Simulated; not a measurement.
# NbRh (P4/mmm): comparison of functionals at one structure from a Python script

How far apart do the functionals lie for NbRh (P4/mmm) at one structure? The task is a comparison of functionals at one structure, for NbRh (P4/mmm).

All numbers are computed with an electronic-structure code, driven from Python. The levels of theory stand in the script.

### Step 1. Starting point

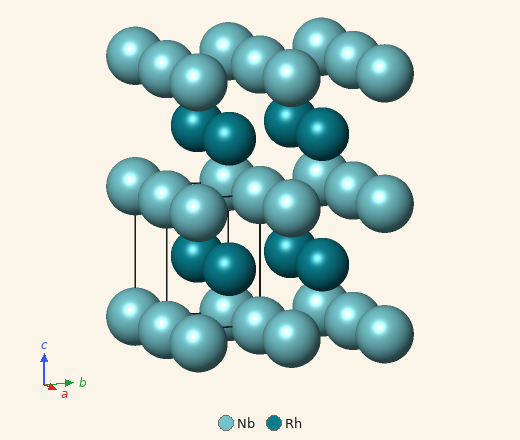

The starting structure, viewed slightly off an axis; niobium teal, rhodium blue. 2×2×2 cells are drawn. Atoms on cell faces are repeated.

The script holds or builds the structure itself.

### Step 2. The code

xc_nbrh.py

```python
"""One structure of NbRh under several functionals."""

import dft as az
import pandas as pd

crystal = (
    az.Lattice.of([2.842, 0.0, 0.0], [0.0, 2.842, 0.0], [0.0, 0.0, 3.809])
    .atom("Nb", [0.0, 0.0, 0.0])
    .atom("Rh", [0.5, 0.5, 0.5])
)

job = (
    crystal.calculation()
    .occupations(az.OccupationsMethod.FERMI_DIRAC)
    .kpoints(9, 9, 7)
    .forces()
    .stress()
)

rows = []
for value in ["rpbe", "blyp", "lda", "revpbe"]:
    r = job.functional(value).run().report
    rows.append((value, r["free_energy_ev"] / len(r["lattice"]["sites"]), r["n_iterations"], sum(r["stress_gpa"][i][i] for i in range(3)) / 3, max(abs(f) for row in r["forces_ev_ang"] for f in row), r["n_kpoints"]))

table = pd.DataFrame(rows, columns=["functional", "F/atom (eV)", "iterations", "P (GPa)", "max force (eV/A)", "k-points"])
print(table.round(5).to_string(index=False))
```

### Step 3. The run

The run is started by

```bash
$ python xc_nbrh.py
```

Log:

```text
DeckWarning: basis.ecutwfc = 420 eV, auto-derived from the records' recommended cutoffs: set by Nb (normal level)
functional  F/atom (eV)  iterations  P (GPa)  max force (eV/A)  k-points
      rpbe  -5485.18408           6 11.18093               0.0        60
      blyp  -5491.49887           6 17.37745               0.0        60
       lda  -5361.06119           6 -5.81971               0.0        60
    revpbe  -5483.11694           6 10.12518               0.0        60
```

(Warnings from the package without file and line.)

Wall time 9.3 s (1 thread, shared host).

Lines on the test bed's own set-up are left out of the output.

### Step 4. Run by run

The 4 runs, in the order started:

```tsv
run	functional	energy (eV/atom)	pressure (GPa)	SCF cycles	CPU time (s)
1	rpbe	-5485.1841	11.18	6	1.6
2	blyp	-5491.4989	17.38	6	1.7
3	lda	-5361.0612	-5.82	6	1.8
4	revpbe	-5483.1169	10.13	6	1.9
```

Energies are free energies F = E - TS of the smeared occupations. Totals under unlike functionals or potentials can't be compared directly.

### Step 5. Outcome

| quantity | value |
| --- | --- |
| runs compared | 4 |
| pressure at this cell | -5.8 (lda) to 17.4 GPa (blyp) |

In words: From lowest to highest: LDA (-5.8 GPa), revPBE (10.1 GPa), RPBE (11.2 GPa) and BLYP (17.4 GPa). At a fixed cell a lower pressure usually means a smaller equilibrium volume, so LDA prefers the smallest cell and BLYP the largest. Notes:
- The mesh is modest for a metal, so energies can be off by several to tens of meV an atom and pressures by half a GPa or more; differences at equal mesh fare better.
- Forces vanish by symmetry here and test nothing.
- Pressure is positive in compression.
- Total energies of different functionals can't be compared; pressures, moments and gaps at this one structure can.
